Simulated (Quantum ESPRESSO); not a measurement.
# Workfunction calculation of GeSi$_{2}$ (part 1 of 3)

The run: workfunction calculation of GeSi$_{2}$ (3 atoms in the cell). Method and program: Kohn-Sham DFT of a periodic cell, BEEF-vdW, JTH 2.0 PBE, no spin polarisation (Quantum ESPRESSO 7.5).

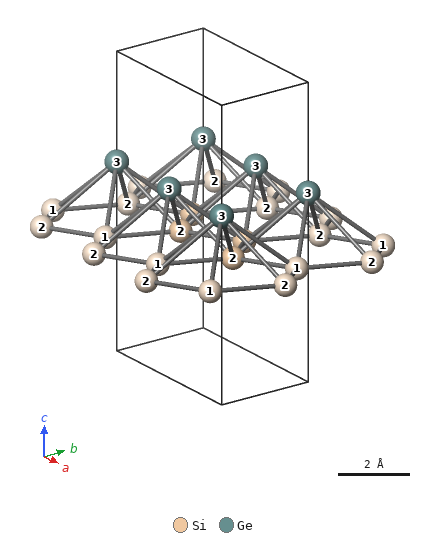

*The structure as given in the input (ball-and-stick view of the 2 × 1 repeat of the cell, with the vacuum cut short, seen slightly off an axis; neighbours outside the cell are drawn fainter; atoms are numbered from 1 in the order of the input). An atom can appear more than once, as a periodic image.*

Near neighbours in the periodic cell (some may lie outside the picture): Si has 3 Ge at 2.87 Å and 3 Si at 2.30 Å; Ge has 6 Si at 2.87 Å.

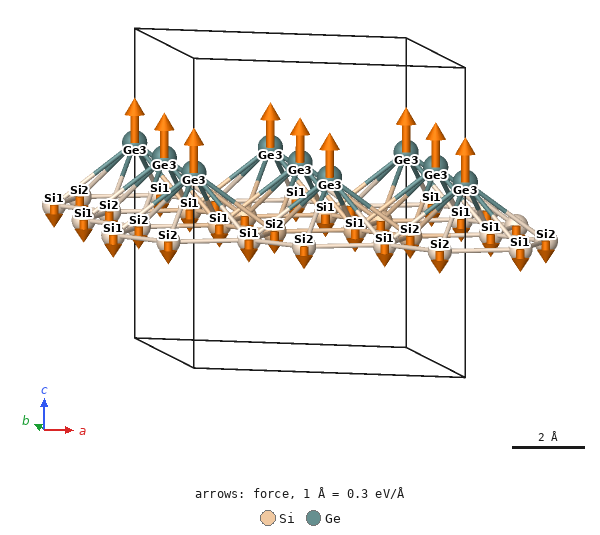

*Forces on the atoms as orange arrows (ball-and-stick view of the 2 × 2 repeat of the cell, with the vacuum cut short, seen slightly off an axis; neighbours outside the cell are drawn fainter; atoms are numbered from 1 in the order of the input).*

The largest act on Ge3 (0.38 eV/Å); Si1, Si2 (0.19 eV/Å). The geometry is not a stationary point of this energy.

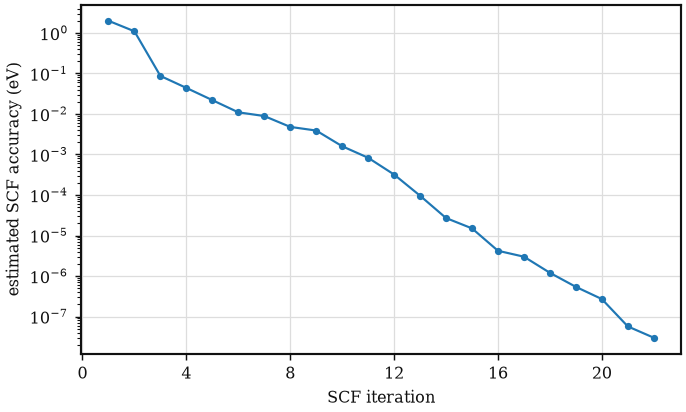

*Convergence of the self-consistent field: estimated SCF accuracy against the iteration.*

The field takes 22 iterations in all.

The input and output of the run follow.

Input file
```
&CONTROL
  calculation = 'scf'
  prefix = 'pwscf'
  outdir = './tmp'
  pseudo_dir = './pseudo'
  tprnfor = .true.
  disk_io = 'low'
  tefield = .true.
  dipfield = .true.
/
&SYSTEM
  ibrav = 0
  celldm(1) = 8
  nat = 3
  ntyp = 2
  ecutwfc = 54
  ecutrho = 324
  nbnd = 18
  input_dft = 'beef-vdw'
  occupations = 'smearing'
  smearing = 'mp'
  degauss = 0.00999582
  edir = 3
  emaxpos = 0.7638
  eopreg = 0.0368
  eamp = 0
/
&ELECTRONS
  conv_thr = 3d-09
  electron_maxstep = 150
  mixing_beta = 0.3
  mixing_mode = 'local-TF'
  tqr = .true.
/
ATOMIC_SPECIES
Si    28.0850 Si.GGA_PBE-JTH.UPF
Ge    72.6300 Ge.GGA_PBE-JTH.UPF
CELL_PARAMETERS alat
  0.9426190125399  -0.0000000000000   0.0000000000000
 -0.4713095062699   0.8163309777888  -0.0000000000000
  0.0000000000000  -0.0000000000000   6.4112407528107
ATOMIC_POSITIONS crystal
Si     0.3333300000    0.6666700000    0.2507400000
Si     0.6666700000    0.3333300000    0.2507400000
Ge     0.0000000000    0.0000000000    0.3136600000
K_POINTS automatic
8 8 1 0 0 0
```

File pp_density.in
```
&INPUTPP
  prefix = 'pwscf'
  outdir = './tmp'
  filplot = 'density.dat'
  plot_num = 0
/
&PLOT
  nfile = 1
  filepp(1) = 'density.dat'
  iflag = 3
  output_format = 6
  fileout = 'density.cube'
/
```

File pp_potential.in
```
&INPUTPP
  prefix = 'pwscf'
  outdir = './tmp'
  filplot = 'potential.dat'
  plot_num = 11
/
&PLOT
  nfile = 1
  filepp(1) = 'potential.dat'
  iflag = 3
  output_format = 6
  fileout = 'potential.cube'
/
```

Launched with:
```bash
OMP_NUM_THREADS=1 mpirun -n 2 pw.x -nk 2 -in pw.in > pw.out
OMP_NUM_THREADS=1 mpirun -n 1 pp.x -in pp_density.in > pp_density.out
OMP_NUM_THREADS=1 mpirun -n 1 pp.x -in pp_potential.in > pp_potential.out
```

Log
```
This program is part of the open-source Quantum ESPRESSO suite
     for quantum simulation of materials; please cite
         "P. Giannozzi et al., J. Phys.:Condens. Matter 21 395502 (2009);
         "P. Giannozzi et al., J. Phys.:Condens. Matter 29 465901 (2017);
         "P. Giannozzi et al., J. Chem. Phys. 152 154105 (2020);
          URL
     in publications or presentations arising from this work. More details at

     Presently no symmetry can be used with electric field

     file Si.GGA_PBE-JTH.UPF: wavefunction(s)  0S 0P renormalized
     file Ge.GGA_PBE-JTH.UPF: wavefunction(s)  4S 0S 4P 0P 3D 0D renormalized

     **************************************************************************
     Initializing libbeef V0.1.2 with the BEEF-vdW functional.
     Citation: Wellendorff et al., PRB 85, 235149 (2012).
     **************************************************************************

     IMPORTANT: XC functional enforced from input :
     Exchange-correlation= BEEF-VDW
                           (   1   4  43  14   2   0   0)
     Any further DFT definition will be discarded
     Please, verify this is what you really want

     K-points division:     npool     =       2
     Subspace diagonalization in iterative solution of the eigenvalue problem:
     a serial algorithm will be used

     G-vector sticks info
     --------------------
     sticks:   dense  smooth     PW     G-vecs:    dense   smooth      PW
     Sum        1273     847    253               248837   135545   23245

     Using Slab Decomposition

     bravais-lattice index     =            0
     lattice parameter (alat)  =       8.0000  a.u.
     unit-cell volume          =    2525.8905 (a.u.)^3
     number of atoms/cell      =            3
     number of atomic types    =            2
     number of electrons       =        22.00
     number of Kohn-Sham states=           18
     kinetic-energy cutoff     =      54.0000  Ry
     charge density cutoff     =     324.0000  Ry
     scf convergence threshold =      3.0E-09
     mixing beta               =       0.3000
     number of iterations used =            8  local-TF  mixing
     Exchange-correlation= BEEF-VDW
                           (   1   4  43  14   2   0   0)

     celldm(1)=   8.000000  celldm(2)=   0.000000  celldm(3)=   0.000000
     celldm(4)=   0.000000  celldm(5)=   0.000000  celldm(6)=   0.000000

     crystal axes: (cart. coord. in units of alat)
               a(1) = (   0.942619  -0.000000   0.000000 )
               a(2) = (  -0.471310   0.816331  -0.000000 )
               a(3) = (   0.000000  -0.000000   6.411241 )

     reciprocal axes: (cart. coord. in units 2 pi/alat)
               b(1) = (  1.060874  0.612497  0.000000 )
               b(2) = (  0.000000  1.224993  0.000000 )
               b(3) = (  0.000000  0.000000  0.155976 )

     PseudoPot. # 1 for Si read from file:
     Si.GGA_PBE-JTH.UPF
     Pseudo is Projector augmented-wave + core cor, Zval =  4.0
     Generated using ATOMPAW code
     Shape of augmentation charge: BESSEL
     Using radial grid of  988 points,  4 beta functions with:
                l(1) =   0
                l(2) =   0
                l(3) =   1
                l(4) =   1
     Q(r) pseudized with 0 coefficients

     PseudoPot. # 2 for Ge read from file:
     Ge.GGA_PBE-JTH.UPF
     Pseudo is Projector augmented-wave + core cor, Zval = 14.0
     Generated using ATOMPAW code
     Shape of augmentation charge: SINC**2
     Using radial grid of 1054 points,  6 beta functions with:
                l(1) =   0
                l(2) =   0
                l(3) =   1
                l(4) =   1
                l(5) =   2
                l(6) =   2
     Q(r) pseudized with 0 coefficients

     atomic species   valence    mass     pseudopotential
     Si                4.00    28.08500     Si( 1.00)
     Ge               14.00    72.63000     Ge( 1.00)

     No symmetry found

   Cartesian axes

     site n.     atom                  positions (alat units)
         1        Si     tau(   1) = (  -0.0000047   0.5442234   1.6075545  )
         2        Si     tau(   2) = (   0.4713142   0.2721076   1.6075545  )
         3        Ge     tau(   3) = (   0.0000000   0.0000000   2.0109498  )

     number of k points=    34  Methfessel-Paxton smearing, width (Ry)=  0.0100
                       cart. coord. in units 2pi/alat
        k(    1) = (   0.0000000   0.0000000   0.0000000), wk =   0.0312500
        k(    2) = (   0.0000000   0.1531242   0.0000000), wk =   0.0625000
        k(    3) = (   0.0000000   0.3062483   0.0000000), wk =   0.0625000
        k(    4) = (   0.0000000   0.4593725   0.0000000), wk =   0.0625000
        k(    5) = (   0.0000000  -0.6124967   0.0000000), wk =   0.0312500
        k(    6) = (   0.1326092   0.0765621   0.0000000), wk =   0.0625000
        k(    7) = (   0.1326092   0.2296862   0.0000000), wk =   0.0625000
        k(    8) = (   0.1326092   0.3828104   0.0000000), wk =   0.0625000
        k(    9) = (   0.1326092   0.5359346   0.0000000), wk =   0.0625000
        k(   10) = (   0.1326092  -0.5359346   0.0000000), wk =   0.0625000
        k(   11) = (   0.1326092  -0.3828104   0.0000000), wk =   0.0625000
        k(   12) = (   0.1326092  -0.2296862   0.0000000), wk =   0.0625000
        k(   13) = (   0.1326092  -0.0765621   0.0000000), wk =   0.0625000
        k(   14) = (   0.2652185   0.1531242   0.0000000), wk =   0.0625000
        k(   15) = (   0.2652185   0.3062483   0.0000000), wk =   0.0625000
        k(   16) = (   0.2652185   0.4593725   0.0000000), wk =   0.0625000
        k(   17) = (   0.2652185   0.6124967   0.0000000), wk =   0.0625000
        k(   18) = (   0.2652185  -0.4593725   0.0000000), wk =   0.0625000
        k(   19) = (   0.2652185  -0.3062483   0.0000000), wk =   0.0625000
        k(   20) = (   0.2652185  -0.1531242   0.0000000), wk =   0.0625000
        k(   21) = (   0.2652185  -0.0000000   0.0000000), wk =   0.0625000
        k(   22) = (   0.3978277   0.2296862   0.0000000), wk =   0.0625000
        k(   23) = (   0.3978277   0.3828104   0.0000000), wk =   0.0625000
        k(   24) = (   0.3978277   0.5359346   0.0000000), wk =   0.0625000
        k(   25) = (   0.3978277   0.6890587   0.0000000), wk =   0.0625000
        k(   26) = (   0.3978277  -0.3828104   0.0000000), wk =   0.0625000
        k(   27) = (   0.3978277  -0.2296862   0.0000000), wk =   0.0625000
        k(   28) = (   0.3978277  -0.0765621   0.0000000), wk =   0.0625000
        k(   29) = (   0.3978277   0.0765621   0.0000000), wk =   0.0625000
        k(   30) = (  -0.5304370  -0.3062483   0.0000000), wk =   0.0312500
        k(   31) = (  -0.5304370  -0.1531242   0.0000000), wk =   0.0625000
        k(   32) = (  -0.5304370   0.0000000   0.0000000), wk =   0.0625000
        k(   33) = (  -0.5304370   0.1531242   0.0000000), wk =   0.0625000
        k(   34) = (  -0.5304370  -0.9187450   0.0000000), wk =   0.0312500

     Dense  grid:   248837 G-vectors     FFT dimensions: (  45,  45, 300)

     Smooth grid:   135545 G-vectors     FFT dimensions: (  36,  36, 240)
     Real space treatment of Q(r)

     Initializing real-space augmentation for DENSE grid
     Message from routine real_space_q:
     integrated real space q too different from target q
     Largest difference:   0.000034 for atom type # 1

     Initial potential from superposition of free atoms

     starting charge      21.9981, renormalised to      22.0000

     negative rho (up, down):  1.197E-02 0.000E+00

     %%%%%%%%%%%%%%%%%%%%%%%%%%%%%%%%%%%%%%%%%%%%%%%%%%%%%%%%%%%%%%%%%%%%%%%%
     %                                                                      %
     % You are using vdW-DF, which was implemented by the Thonhauser group. %
     % Please cite the following two papers that made this development      %
     % possible and the two reviews that describe the various versions:     %
     %                                                                      %
     %   T. Thonhauser et al., PRL 115, 136402 (2015).                      %
     %   T. Thonhauser et al., PRB 76, 125112 (2007).                       %
     %   K. Berland et al., Rep. Prog. Phys. 78, 066501 (2015).             %
     %   D.C. Langreth et al., J. Phys.: Condens. Matter 21, 084203 (2009). %
     %                                                                      %
     % If you are calculating stress with vdW-DF, please also cite:         %
     %                                                                      %
     %   R. Sabatini et al., J. Phys.: Condens. Matter 24, 424209 (2012).   %
     %                                                                      %
     %%%%%%%%%%%%%%%%%%%%%%%%%%%%%%%%%%%%%%%%%%%%%%%%%%%%%%%%%%%%%%%%%%%%%%%%

     %%%%%%%%%%%%%%%%%%%%%%%%%%%%%%%%%%%%%%%%%%%%%%%%%%%%%%%%%%%%%%%%%%%%%%%%
     %                                                                      %
     %  vdW-DF NEWS:                                                        %
     %                                                                      %
     %  * vdW-DF3 is now available. DOI: 10.1021/acs.jctc.0c00471           %
     %    use with input_dft = 'vdW-DF3-opt1' or 'vdW-DF3-opt2'             %
     %                                                                      %
     %  * Unscreened and range-separated hybrid vdW-DF-cx functionals       %
     %    DOI: 10.1063/1.4986522 and 10.1088/1361-648X/ac2ad2               %
     %    use with input_dft = 'vdW-DF-cx0'    and 'vdW-DF-ahcx'            %
     %  * Unscreened and range-separated hybrid vdW-DF2-b86r functionals    %
     %    DOI: 10.1063/1.4986522 and DOI: 10.1103/PhysRevX.12.041003        %
     %    use with input_dft = 'vdW-DF2-br0' and 'vdW-DF2-ahbr'             %
     %                                                                      %
     %%%%%%%%%%%%%%%%%%%%%%%%%%%%%%%%%%%%%%%%%%%%%%%%%%%%%%%%%%%%%%%%%%%%%%%%

     Adding external electric field

     Computed dipole along edir(3) :
        Dipole               -0.0014 Ry au,         -0.0036 Debye
        Dipole field         -0.0000 Ry au,

        Potential amp.        0.0007 Ry
        Total length         49.4025 bohr

     Starting wfcs are   34 randomized atomic wfcs
     Checking if some PAW data can be deallocated...

     Self-consistent Calculation

     iteration #  1     ecut=    54.00 Ry     beta= 0.30
     Davidson diagonalization with overlap
     ethr =  1.00E-02,  avg # of iterations =  5.1

     Threshold (ethr) on eigenvalues was too large:
     Diagonalizing with lowered threshold

     Davidson diagonalization with overlap
     ethr =  5.97E-04,  avg # of iterations =  4.9

     negative rho (up, down):  1.274E-02 0.000E+00

     Adding external electric field

     Computed dipole along edir(3) :
        Dipole               -0.0021 Ry au,         -0.0053 Debye
        Dipole field         -0.0000 Ry au,

        Potential amp.        0.0010 Ry
        Total length         49.4025 bohr

     total energy              =    -418.65697261 Ry
     estimated scf accuracy    <       0.14333596 Ry

     iteration #  2     ecut=    54.00 Ry     beta= 0.30
     Davidson diagonalization with overlap
     ethr =  6.52E-04,  avg # of iterations =  2.4

     negative rho (up, down):  1.449E-02 0.000E+00

     Adding external electric field

     Computed dipole along edir(3) :
        Dipole               -0.0041 Ry au,         -0.0105 Debye
        Dipole field         -0.0000 Ry au,

        Potential amp.        0.0020 Ry
        Total length         49.4025 bohr

     total energy              =    -418.62279946 Ry
     estimated scf accuracy    <       0.07827039 Ry
```

Run time: the Quantum ESPRESSO run behind this took 19 min of wall time on 2 MPI ranks of Intel Xeon at 2.5 GHz (Skylake/Cascade Lake). The host was shared, so the time is rough.
